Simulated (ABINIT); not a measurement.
# Run report: SnSe2, rpa calculation (part 1 of 3)

- system: SnSe2 (P-3m1, 3 atoms in the cell)
- method: Kohn-Sham DFT of a periodic cell, PBE, PseudoDojo NC SR PBE v0.4.1 standard, RPA, no spin polarisation (ABINIT 10.8.3)

The structure derives from an entry of the Crystallography Open Database.

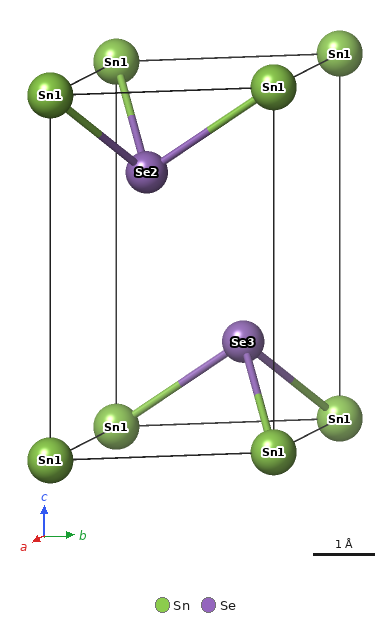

The structure (ball-and-stick view of the cell of the calculation, seen slightly off an axis; atoms are numbered from 1 in the order of the input). An atom can appear more than once, as a periodic image. Near neighbours in the periodic cell (some may lie outside the picture): Sn has 6 Se at 2.68 Å; Se has 3 Sn at 2.68 Å.

## Input
```
# Datasets
ndtset 3

# Pseudopotentials
pp_dirpath "./"
pseudos "Sn.upf, Se.upf"

# Structure
acell 3.811 3.811 6.136 Angstrom
rprim
     1.0000000000     0.0000000000     0.0000000000
    -0.5000000000     0.8660254038     0.0000000000
     0.0000000000     0.0000000000     1.0000000000
ntypat 2
znucl 50 34
natom 3
typat 1 2 2
xred
            0.0            0.0            0.0
            2/3            1/3   0.7510000000
            1/3            2/3   0.2490000000

# Plane-wave basis
ecut 43.0

# k points
kptopt 1
ngkpt 3 3 2
nshiftk 1
shiftk 0.0 0.0 0.0
istwfk *1

# Exchange and correlation
ixc 11

# Bands and occupations
occopt 1

# SCF cycle
nstep 80
diemac 6.0

# Output
iomode 3
prteig 0
prtebands 0

# Dataset 1: ground state
nband1 23
tolvrs1 1.0e-12
prtden1 1
prtwf1 0

# Dataset 2: empty bands at fixed density
iscf2 -2
getden2 1
nband2 224
nbdbuf2 20
tolwfr2 1.0e-12
nstep2 120
prtden2 0

# Dataset 3: screening
optdriver3 3
getwfk3 2
nband3 204
ecuteps3 6.0
ecutwfn3 26.0
inclvkb3 2
gwcalctyp3 1
gwrpacorr3 1
nfreqim3 10
```

Run on 4 threads of Arm Neoverse V1, 24 GiB of memory available, shared host.

Launched with:
```bash
mpirun --bind-to none -np 4 abinit run.abi > log 2>&1
```

## What the program printed
```
.Version 10.8.3 of ABINIT
 DATASET    1 : space group P-3 m 1 (#164); Bravais hP (primitive hexag.)
================================================================================
 Values of the parameters that define the memory need for DATASET  1.
     intxc =       0    ionmov =       0      iscf =       7    lmnmax =       6
     lnmax =       6     mgfft =      72  mpssoang =       3    mqgrid =    3423
     natom =       3  nloc_mem =       1    nspden =       1   nspinor =       1
    nsppol =       1      nsym =      12    n1xccc =    2501    ntypat =       2
    occopt =       1   xclevel =       2
       mpw =        7055          nfft =      145800          nkpt =           6
================================================================================
================================================================================

 DATASET    2 : space group P-3 m 1 (#164); Bravais hP (primitive hexag.)
================================================================================
 Values of the parameters that define the memory need for DATASET  2.
     intxc =       0    ionmov =       0      iscf =      -2    lmnmax =       6
     lnmax =       6     mgfft =      72  mpssoang =       3    mqgrid =    3423
     natom =       3  nloc_mem =       1    nspden =       1   nspinor =       1
    nsppol =       1      nsym =      12    n1xccc =    2501    ntypat =       2
    occopt =       1   xclevel =       2
       mpw =        7055          nfft =      145800          nkpt =           6
================================================================================
================================================================================

 DATASET    3 : space group P-3 m 1 (#164); Bravais hP (primitive hexag.)
================================================================================
 Values of the parameters that define the memory need for DATASET  3.
     intxc =       0    ionmov =       0      iscf =       7    lmnmax =       6
     lnmax =       6     mgfft =      54  mpssoang =       3    mqgrid =    3001
     natom =       3  nloc_mem =       1    nspden =       1   nspinor =       1
    nsppol =       1      nsym =      12    n1xccc =    2501    ntypat =       2
    occopt =       1   xclevel =       2
       mpw =        3324          nfft =       69984          nkpt =           6
================================================================================
================================================================================

--------------------------------------------------------------------------------
------------- Echo of variables that govern the present computation ------------
--------------------------------------------------------------------------------
 -outvars: echo values of preprocessed input variables --------
            acell      7.2017462658E+00  7.2017462658E+00  1.1595359509E+01 Bohr
              amu      1.18710000E+02  7.89600000E+01
           diemac      6.00000000E+00
             ecut1     4.30000000E+01 Hartree
             ecut2     4.30000000E+01 Hartree
             ecut3     2.60000000E+01 Hartree
          ecuteps1     0.00000000E+00 Hartree
          ecuteps2     0.00000000E+00 Hartree
          ecuteps3     6.00000000E+00 Hartree
          ecutwfn1     0.00000000E+00 Hartree
          ecutwfn2     0.00000000E+00 Hartree
          ecutwfn3     2.60000000E+01 Hartree
           getden1          0
           getden2          1
           getden3          0
           getwfk1          0
           getwfk2          0
           getwfk3          2
        gwcalctyp1          0
        gwcalctyp2          0
        gwcalctyp3          1
        gwrpacorr1          0
        gwrpacorr2          0
        gwrpacorr3          1
             iscf1          7
             iscf2         -2
             iscf3          7
              ixc          11
           jdtset        1    2    3
         kptrlatt        3    0    0      0    3    0      0    0    2
          kptrlen      2.16052388E+01
            natom           3
            nband1         23
            nband2        224
            nband3        204
           nbdbuf1          0
           nbdbuf2         20
           nbdbuf3          0
           ndtset           3
          nfreqim1         -1
          nfreqim2         -1
          nfreqim3         10
            ngfft1         45      45      72
            ngfft2         45      45      72
            ngfft3         36      36      54
             nkpt           6
           npweps1          0
           npweps2          0
           npweps3        373
            nstep1         80
            nstep2        120
            nstep3         80
             nsym          12
           ntypat           2
        optdriver1          0
        optdriver2          0
        optdriver3          3
           prtden1          1
           prtden2          0
           prtden3          1
        prtebands           0
           prteig           0
            prtwf1          0
            prtwf2          1
            prtwf3          1
            rprim      1.0000000000E+00  0.0000000000E+00  0.0000000000E+00
                      -5.0000000000E-01  8.6602540380E-01  0.0000000000E+00
                       0.0000000000E+00  0.0000000000E+00  1.0000000000E+00
          spgroup         164
           tolvrs1     1.00000000E-12
           tolvrs2     0.00000000E+00
           tolvrs3     0.00000000E+00
           tolwfr1     0.00000000E+00
           tolwfr2     1.00000000E-12
           tolwfr3     0.00000000E+00
            typat      1  2  2
           xangst      0.0000000000E+00  0.0000000000E+00  0.0000000000E+00
                       1.9055000000E+00  1.1001409380E+00  4.6081360000E+00
                       1.0959915238E-16  2.2002818759E+00  1.5278640000E+00
            xcart      0.0000000000E+00  0.0000000000E+00  0.0000000000E+00
                       3.6008731329E+00  2.0789650726E+00  8.7081149909E+00
                       2.0711238163E-16  4.1579301453E+00  2.8872445176E+00
             xred      0.0000000000E+00  0.0000000000E+00  0.0000000000E+00
                       6.6666666667E-01  3.3333333333E-01  7.5100000000E-01
                       3.3333333333E-01  6.6666666667E-01  2.4900000000E-01
            znucl       50.00000   34.00000

================================================================================

 chkinp: Checking input parameters for consistency, jdtset=   1.

 chkinp: Checking input parameters for consistency, jdtset=   2.

 chkinp: Checking input parameters for consistency, jdtset=   3.

================================================================================
== DATASET  1 ==================================================================

--- !DatasetInfo
iteration_state: {dtset: 1, }
dimensions: {natom: 3, nkpt: 6, mband: 23, nsppol: 1, nspinor: 1, nspden: 1, mpw: 7055, }
cutoff_energies: {ecut:  43.0, pawecutdg:  -1.0, }
electrons: {nelect:   4.60000000E+01, charge:   0.00000000E+00, occopt:   1.00000000E+00, tsmear:   1.00000000E-02, }
meta: {optdriver: 0, ionmov: 0, optcell: 0, iscf: 7, paral_kgb: 0, }
...

 Exchange-correlation functional for the present dataset will be:
  GGA: Perdew-Burke-Ernzerhof functional - ixc=11
  J.P.Perdew, K.Burke, M.Ernzerhof, PRL 77, 3865 (1996)

 Real(R)+Recip(G) space primitive vectors, cartesian coordinates (Bohr,Bohr^-1):
 R(1)=  7.2017463  0.0000000  0.0000000  G(1)=  0.1388552  0.0801681  0.0000000
 R(2)= -3.6008731  6.2368952  0.0000000  G(2)=  0.0000000  0.1603362  0.0000000
 R(3)=  0.0000000  0.0000000 11.5953595  G(3)=  0.0000000  0.0000000  0.0862414
 Unit cell volume ucvol=  5.2082339E+02 bohr^3
 Angles (23,13,12)=  9.00000000E+01  9.00000000E+01  1.20000000E+02 degrees

 getcut: wavevector=  0.0000  0.0000  0.0000  ngfft=  45  45  72
         ecut(hartree)=     43.000   => boxcut(ratio)=   2.06974

--- Pseudopotential description ------------------------------------------------
- pspini: atom type   1  psp file is ./Sn.upf
  50.00000  14.00000  171031                  znucl, zion, pspdat
12 -101130 2 -1 1628                          pspcod,pspxc,lmax,lloc,mmax
     nproj     2     2     2

- pspini: atom type   2  psp file is ./Se.upf
  34.00000  16.00000  171031                  znucl, zion, pspdat
12 -101130 2 -1 1214                          pspcod,pspxc,lmax,lloc,mmax
     nproj     2     2     2

   4.21900967E+03                                ecore*ucvol(ha*bohr**3)
--------------------------------------------------------------------------------

================================================================================

--- !BeginCycle
iteration_state: {dtset: 1, }
solver: {iscf: 7, nstep: 80, nline: 4, wfoptalg: 0, }
tolerances: {tolvrs: 1.00E-12, }
...

     iter   Etot(hartree)      deltaE(h)  residm     vres2
 ETOT  1  -314.99799031413    -3.150E+02 1.055E+00 1.755E+03
 ETOT  2  -321.10370355935    -6.106E+00 3.608E-02 1.775E+03
 ETOT  3  -321.26360201288    -1.599E-01 1.217E-02 3.930E+02
 ETOT  4  -321.28900258847    -2.540E-02 5.704E-04 8.705E+01
 ETOT  5  -321.29733971933    -8.337E-03 1.368E-04 3.971E-01
 ETOT  6  -321.29738565031    -4.593E-05 1.509E-05 2.998E-01
 ETOT  7  -321.29741905750    -3.341E-05 1.433E-06 2.781E-03
 ETOT  8  -321.29741962136    -5.639E-07 6.377E-07 9.790E-05
 ETOT  9  -321.29741966774    -4.638E-08 3.838E-08 1.472E-04
 ETOT 10  -321.29741968788    -2.014E-08 2.024E-08 2.733E-07
 ETOT 11  -321.29741968901    -1.121E-09 1.203E-09 3.534E-08
 ETOT 12  -321.29741968919    -1.814E-10 6.561E-10 2.563E-09
 ETOT 13  -321.29741968922    -3.223E-11 3.822E-11 1.195E-10
 ETOT 14  -321.29741968922    -4.547E-13 2.167E-11 4.102E-11
 ETOT 15  -321.29741968924    -2.035E-11 1.197E-12 7.519E-12
 ETOT 16  -321.29741968922     1.830E-11 9.271E-13 4.275E-13

 At SCF step   16       vres2   =  4.28E-13 < tolvrs=  1.00E-12 =>converged.

 Cartesian components of stress tensor (hartree/bohr^3)
  sigma(1 1)= -2.69594707E-04  sigma(3 2)=  0.00000000E+00
  sigma(2 2)= -2.69594708E-04  sigma(3 1)=  0.00000000E+00
  sigma(3 3)= -1.74766552E-04  sigma(2 1)=  0.00000000E+00

--- !ResultsGS
iteration_state: {dtset: 1, }
comment   : Summary of ground state results
lattice_vectors:
- [  7.2017463,   0.0000000,   0.0000000, ]
- [ -3.6008731,   6.2368952,   0.0000000, ]
- [  0.0000000,   0.0000000,  11.5953595, ]
lattice_lengths: [   7.20175,    7.20175,   11.59536, ]
lattice_angles: [ 90.000,  90.000, 120.000, ] # degrees, (23, 13, 12)
lattice_volume:   5.2082339E+02
convergence: {deltae:  1.830E-11, res2:  4.275E-13, residm:  9.271E-13, diffor: null, }
etotal    :  -3.21297420E+02
entropy   :   0.00000000E+00
fermie    :   1.41356475E-01
cartesian_stress_tensor: # hartree/bohr^3
- [ -2.69594707E-04,   0.00000000E+00,   0.00000000E+00, ]
- [  0.00000000E+00,  -2.69594708E-04,   0.00000000E+00, ]
- [  0.00000000E+00,   0.00000000E+00,  -1.74766552E-04, ]
pressure_GPa:   7.0018E+00
xred      :
- [  0.0000E+00,   0.0000E+00,   0.0000E+00, Sn]
- [  6.6667E-01,   3.3333E-01,   7.5100E-01, Se]
- [  3.3333E-01,   6.6667E-01,   2.4900E-01, Se]
cartesian_forces: # hartree/bohr
- [ -0.00000000E+00,  -4.60510367E-28,  -0.00000000E+00, ]
- [ -2.99110257E-28,   1.43909490E-27,  -1.38205778E-02, ]
- [  2.99110257E-28,  -9.78584530E-28,   1.38205778E-02, ]
force_length_stats: {min:   4.60510367E-28, max:   1.38205778E-02, mean:   9.21371856E-03, }
...

 Integrated electronic density in atomic spheres:
 ------------------------------------------------
 Atom  Sphere_radius  Integrated_density
    1        2.00000         10.48719223
    2        2.00000         13.24506033
    3        2.00000         13.24506033
================================================================================

 ----iterations are completed or convergence reached----

 Mean square residual over all n,k,spin=   12.033E-15; max=  92.712E-14
 reduced coordinates (array xred) for    3 atoms
       0.000000000000      0.000000000000      0.000000000000
       0.666666666667      0.333333333333      0.751000000000
       0.333333333333      0.666666666667      0.249000000000
 rms dE/dt=  7.5545E-02; max dE/dt=  1.6025E-01; dE/dt below (all hartree)
    1       0.000000000000      0.000000000000      0.000000000000
    2       0.000000000000     -0.000000000000      0.160254568648
    3      -0.000000000000      0.000000000000     -0.160254568648

 cartesian coordinates (angstrom) at end:
    1      0.00000000000000     0.00000000000000     0.00000000000000
    2      1.90550000000000     1.10014093796060     4.60813600000000
    3      0.00000000000000     2.20028187592120     1.52786400000000

 cartesian forces (hartree/bohr) at end:
    1     -0.00000000000000    -0.00000000000000    -0.00000000000000
    2     -0.00000000000000     0.00000000000000    -0.01382057783806
    3      0.00000000000000    -0.00000000000000     0.01382057783806
 frms,max,avg= 6.5150829E-03 1.3820578E-02   0.000E+00  0.000E+00  0.000E+00 h/b

 cartesian forces (eV/Angstrom) at end:
    1     -0.00000000000000    -0.00000000000000    -0.00000000000000
    2     -0.00000000000000     0.00000000000000    -0.71068268663234
    3      0.00000000000000    -0.00000000000000     0.71068268663234
 frms,max,avg= 3.3501903E-01 7.1068269E-01   0.000E+00  0.000E+00  0.000E+00 e/A
 length scales=  7.201746265835  7.201746265835 11.595359508570 bohr
              =  3.811000000000  3.811000000000  6.136000000000 angstroms
 Fermi (or HOMO) energy (hartree) =   0.14136   Average Vxc (hartree)=  -0.36599
 Eigenvalues (hartree) for nkpt=   6  k points:
 kpt#   1, nband= 23, wtk=  0.05556, kpt=  0.0000  0.0000  0.0000 (reduced coord)
  -1.57847   -1.57847   -1.57847   -1.57847   -1.57739   -1.57739   -1.57736   -1.57736
  -1.57703   -1.57702   -0.64403   -0.64403   -0.64332   -0.64250   -0.64250   -0.37377
  -0.30774   -0.08231    0.11566    0.11566    0.12673    0.12673    0.14136
 prteigrs : prtvol=0 or 1, do not print more k-points.

--- !EnergyTerms
iteration_state     : {dtset: 1, }
comment             : Components of total free energy in Hartree
kinetic             :  2.04141626804170E+02
hartree             :  9.62314773499223E+01
xc                  : -7.05537946765375E+01
Ewald energy        : -1.70524006996437E+02
psp_core            :  8.10065316840824E+00
local_psp           : -2.60019266349945E+02
non_local_psp       : -1.28674108988802E+02
total_energy        : -3.21297419689222E+02
total_energy_eV     : -8.74294818700047E+03
band_energy         : -3.87771722845366E+01
...

 Cartesian components of stress tensor (hartree/bohr^3)
  sigma(1 1)= -2.69594707E-04  sigma(3 2)=  0.00000000E+00
  sigma(2 2)= -2.69594708E-04  sigma(3 1)=  0.00000000E+00
  sigma(3 3)= -1.74766552E-04  sigma(2 1)=  0.00000000E+00

-Cartesian components of stress tensor (GPa)         [Pressure=  7.0018E+00 GPa]
- sigma(1 1)= -7.93175013E+00  sigma(3 2)=  0.00000000E+00
- sigma(2 2)= -7.93175014E+00  sigma(3 1)=  0.00000000E+00
- sigma(3 3)= -5.14180949E+00  sigma(2 1)=  0.00000000E+00

================================================================================
== DATASET  2 ==================================================================

--- !DatasetInfo
iteration_state: {dtset: 2, }
dimensions: {natom: 3, nkpt: 6, mband: 224, nsppol: 1, nspinor: 1, nspden: 1, mpw: 7055, }
cutoff_energies: {ecut:  43.0, pawecutdg:  -1.0, }
electrons: {nelect:   4.60000000E+01, charge:   0.00000000E+00, occopt:   1.00000000E+00, tsmear:   1.00000000E-02, }
meta: {optdriver: 0, ionmov: 0, optcell: 0, iscf: -2, paral_kgb: 0, }
...
```
